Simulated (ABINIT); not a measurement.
# Beyond one shot: MoSe2 (P6_3/mmc), part 3 of 3

How far does self-consistency move the gap of MoSe2 (P6_3/mmc)?

ABINIT 10.8.3; PBE and many-body steps on it, plane waves. Known limits of the many-body steps: not at the basis limit; no spin-orbit coupling; coarse k mesh.

So far. Step 8 (evGW0, cycle 4): Against the cycle before, the gap moves by −0.003 eV. Step 11 (evGW, cycle 1): Against G0W0 in ABINIT (3×3×1 mesh, 148 bands, screening to 103.4 eV, Godby-Needs plasmon pole), the gap moves by +0.139 eV.

The database entry behind the starting cell has ideal inner coordinates that were not refined, so it need not match the best structure at ambient conditions.

**13. Screening, 3×3×1 mesh, 148 bands, screening to 103.4 eV**

This step: RPA screening on PBE from quasiparticle energies, plane waves, norm-conserving pseudopotentials.

File run.abi:

```
acell 3*1.0 Angstrom
rprim 
  3.287999999975 0.000000000006 0.000000000000
  -1.643999999993 2.847491527619 0.000000000000
  0.000000000000 0.000000000000 12.900000000000
ntypat 2
znucl 42 34
natom 6
typat 1 1 2 2 2 2
xred 
  0.333333333333 0.666666666667 0.250000000000
  0.666666666667 0.333333333333 0.750000000000
  0.333333333333 0.666666666667 0.625000000000
  0.666666666667 0.333333333333 0.125000000000
  0.333333333333 0.666666666667 0.875000000000
  0.666666666667 0.333333333333 0.375000000000
pp_dirpath "pseudos"
pseudos "Mo.upf, Se.upf"
ecut 48
ngkpt 3 3 1
nshiftk 1
shiftk 0 0 0
kptopt 1
chksymbreak 0
istwfk *1
occopt 1
irdwfk 1
optdriver 3
nband 148
ecuteps 3.8
inclvkb 2
awtr 1
symchi 1
irdqps 1
gwcalctyp 10
nqptdm 2
qptdm 
  0.3333333333 0.0000000000 0.0000000000
  0.3333333333 0.3333333333 0.0000000000
indata_prefix "in"
outdata_prefix "out"
tmpdata_prefix "tmp"
```

File mrgscr.stdin:

```
2
merged
q0_SCR
out_SCR
1
```

Started as:

```
$ OMP_NUM_THREADS=1 mpirun -n 4 abinit run.abi > log; mrgscr < mrgscr.stdin
```

Numbers of over 12 decimals in the logs are rounded to 6 here.

What it wrote:

```text
.Version 10.8.3 of ABINIT. v10.8.2 released Aug 2026.

 Symmetries : space group P6_3/m m c (#194); Bravais hP (primitive hexag.)
[... echo of the input left out ...]
== DATASET  1 ==================================================================
-   mpi_nproc: 4, omp_nthreads: 1 (-1 if OMP is not activated)

--- !DatasetInfo
iteration_state: {dtset: 1, }
dimensions: {natom: 6, nkpt: 3, mband: 148, nsppol: 1, nspinor: 1, nspden: 1, mpw: 12966, }
cutoff_energies: {ecut:  48.0, pawecutdg:  -1.0, }
[...]
q-point number  2        q = ( 0.333333, 0.333333, 0.000000) [r.l.u.]
--------------------------------------------------------------------------------
[... chi0 elements left out ...]
  Average fulfillment of the sum rule on Im[epsilon] for q-point    3 :     31.82  [%]

== END DATASET(S) ==============================================================
================================================================================

 -outvars: echo values of variables after computation  --------
           etotal      0.0000000000E+00
            nband         148
             nkpt           3
          spgroup         194
 [... the other variables as echoed above ...]

 Calculation completed.
```

The job ended after 23 s (4 MPI ranks of Arm Neoverse V1, shared host; peak memory 1.5 GiB).

Numbers from this step:

```
plasma frequency                    : 37.62 eV
plane waves in the screening matrix : 291
```

This screening reads the quasiparticle levels of the cycle before.

**14. evGW, cycle 2**

This step: evGW on PBE, plane waves, norm-conserving pseudopotentials.

Edit run.abi of step 13 so:

```diff
@@ -27,14 +27,20 @@
 irdwfk 1
-optdriver 3
+optdriver 4
 nband 148
-ecuteps 3.8
-inclvkb 2
-awtr 1
-symchi 1
-irdqps 1
 gwcalctyp 10
-nqptdm 2
-qptdm 
+ecutsigx 48
+symsigma 1
+nkptgw 3
+kptgw 
+  0.0000000000 0.0000000000 0.0000000000
   0.3333333333 0.0000000000 0.0000000000
   0.3333333333 0.3333333333 0.0000000000
+bdgw 
+  49 68
+  49 68
+  49 68
+ecuteps 3.8
+irdscr 1
+ppmodel 1
+irdqps 1
 indata_prefix "in"
```

Started as:

```
$ OMP_NUM_THREADS=1 mpirun -n 4 abinit run.abi > log
```

What it wrote:

```text
.Version 10.8.3 of ABINIT. v10.8.2 released Aug 2026.

 Symmetries : space group P6_3/m m c (#194); Bravais hP (primitive hexag.)
[... echo of the input left out ...]
== DATASET  1 ==================================================================
-   mpi_nproc: 4, omp_nthreads: 1 (-1 if OMP is not activated)

--- !DatasetInfo
iteration_state: {dtset: 1, }
dimensions: {natom: 6, nkpt: 3, mband: 148, nsppol: 1, nspinor: 1, nspden: 1, mpw: 12966, }
cutoff_energies: {ecut:  48.0, pawecutdg:  -1.0, }
[...]
Convergence of QP corrections
 >>>>> For spin  1 <<<<<
.  kptgw no:  1; Maximum DeltaE = ( -15.302   0.000) for band index:  2
.  kptgw no:  2; Maximum DeltaE = ( -15.309   0.000) for band index:  6
.  kptgw no:  3; Maximum DeltaE = ( -16.283   0.000) for band index:  2

== END DATASET(S) ==============================================================
================================================================================

 -outvars: echo values of variables after computation  --------
           etotal      0.0000000000E+00
            nband         148
             nkpt           3
          spgroup         194
 [... the other variables as echoed above ...]

 Calculation completed.
```

The job ended after 64 s (4 MPI ranks; peak memory 2.3 GiB).

This step gave:

| Quantity | Value |
| --- | --- |
| quasiparticle gap on the points computed | 1.606 eV |
| gap of the density functional on the mesh | 0.8933 eV |
| k of the valence top | 0, 0, 0 |
| k of the conduction bottom | 0.3333, 0.3333, 0 |
| least direct quasiparticle gap on the computed points | 2.081 eV |

Against the cycle before, the gap moves by −0.001 eV.

**15. Side by side**

Times are wall times on 4 MPI ranks of Arm Neoverse V1, shared host, good to a factor of about two. A run's time includes the screening step that it read.

| run | mesh | bands | screening cutoff (eV) | DFT gap (eV) | gap on the mesh (eV) | direct (eV) | ε∞ used | time |
| --- | --- | --- | --- | --- | --- | --- | --- | --- |
| G0W0 | 3×3×1 | 148 | 103.4 | 0.893 | 1.468 | 1.945 | 18.73 | 87 s |
| evGW0, cycle 1 | 3×3×1 | 148 | 103.4 | 0.893 | 1.635 | 2.108 | 18.73 | 2.3 min |
| evGW0, cycle 2 | 3×3×1 | 148 | 103.4 | 0.893 | 1.527 | 1.997 | 18.73 | 2.3 min |
| evGW0, cycle 3 | 3×3×1 | 148 | 103.4 | 0.893 | 1.543 | 2.014 | 18.73 | 2.3 min |
| evGW0, cycle 4 | 3×3×1 | 148 | 103.4 | 0.893 | 1.540 | 2.010 | 18.73 | 2.3 min |
| evGW, cycle 1 | 3×3×1 | 148 | 103.4 | 0.893 | 1.607 | 2.082 | 15.43 | 2.4 min |
| evGW, cycle 2 | 3×3×1 | 148 | 103.4 | 0.893 | 1.606 | 2.081 | 15.11 | 2.4 min |

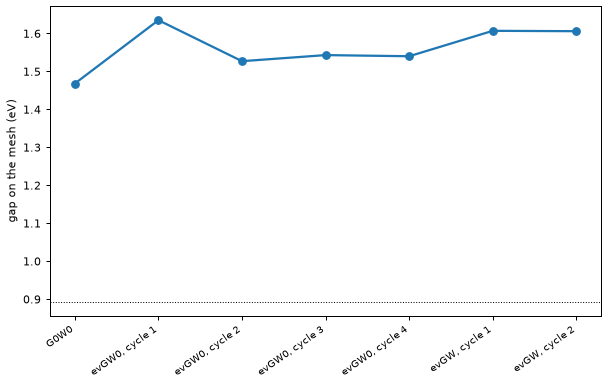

The gap through the cycles; the dotted line is the starting gap.

**16. Outcome**

| Property | Result |
| --- | --- |
| G0W0 | 1.468 eV |
| evGW0, cycle 1 | 1.635 eV |
| evGW0, cycle 2 | 1.527 eV |
| evGW0, cycle 3 | 1.543 eV |
| evGW0, cycle 4 | 1.540 eV |
| evGW, cycle 1 | 1.607 eV |
| evGW, cycle 2 | 1.606 eV |
| known limits | not at the basis limit; no spin-orbit coupling; coarse k mesh |

Only the bands that the input lists are updated; the others, empty or deep, keep the functional's energies or take a rigid shift. The evGW loop starts from the last levels of evGW0, so its cycles and time come on top of those. evGW0 ends at 1.54 eV, +0.07 eV from G0W0, after 4 cycles that took 4.3 min beside the first screening; the last moved the gap by 0.003 eV. evGW ends at 1.61 eV, +0.14 eV from G0W0, after 2 cycles that took 4.8 min beside the first screening; the last moved the gap by 0.001 eV. The first cycle of evGW0 takes the full correction, without the factor Z, so it overshoots the one-shot value. Bands and cutoff are finite, so the gap is not at the basis limit. The miss can reach some tenths of an eV and take either sign; the mesh is an error of its own. In the G0W0 runs levels were corrected at 2 k points alone, so a gap called «on the mesh» is the least over those, and an edge elsewhere would be missed. The 3×3×1 mesh is coarse for this cell, which bears on the long-range parts of exchange and screening. In the updated screening the q = 0 part is built from Kohn-Sham bands under a rigid shift, the other q from the quasiparticle levels. The many-body steps are scalar-relativistic: spin-orbit coupling is not in them.

[Paths, hosts, dates, memory and timing lines, banners, echoed tables and standing remarks are left out of the program output.]

[Logs are printed without paths, hosts, clocks, repeated set-up lines and the standing remarks that a program may print on its own settings, such as how far it seeks lower states.]

[Runs of the session that timed out or met a known fault of the program may be left out.]

[Hosts, paths, dates, database ids (printed as entryN), source tags and the programs' standing remarks are cut or masked in the printed files.]

[G0W0 gaps are taken among the corrected bands and points alone; a level outside them can change the order at an edge.]

[Where the unnamed code stands beside ABINIT at settings called matched, ABINIT's density can come from a denser mesh and the files from another edition; pairs whose starting gaps differed by over 0.03 eV were left out, so agreement reads better than it is.]
